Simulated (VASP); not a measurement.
# Bands of CuAu along high-symmetry lines

Tetraauricupride (CuAu) in the tetragonal space group P4/mmm, a = 2.800 Å and c = 3.670 Å. These bands were computed with PBE in VASP (12 × 12 × 9 k-points). Zero is the Fermi level.

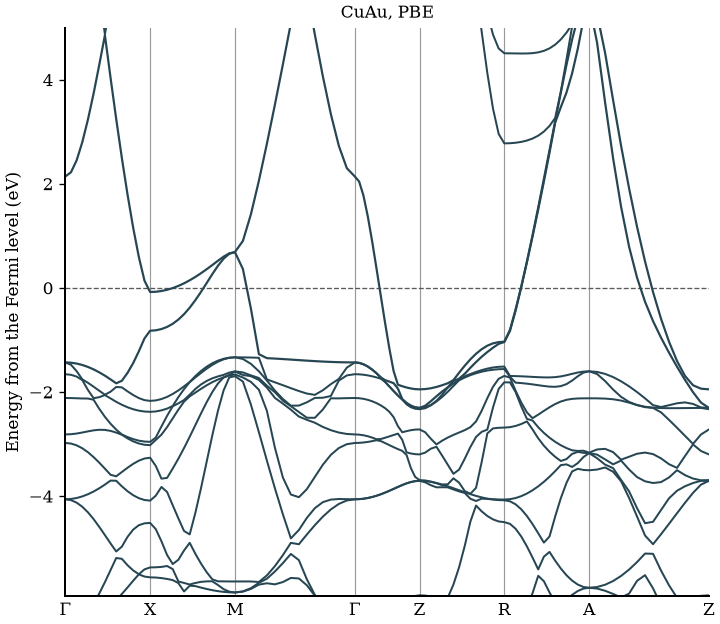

There is no gap: two bands pass through the Fermi level on the path. The lowest of them runs from −2.31 eV at Z to 5.47 eV at A. Another, higher up, runs from −1.95 eV at Z to 5.89 eV between Γ and M (about 47 % of the way from Γ). The run leaves out spin–orbit coupling, which for Au splits and shifts bands noticeably.

Measured cost: 41 s on 2 MPI ranks of AMD EPYC 7R43 (Zen 3), shared host (VASP, SCF and bands, PBE, CuAu, 2 atoms, k-mesh 12×12×9, cutoff 400 eV).
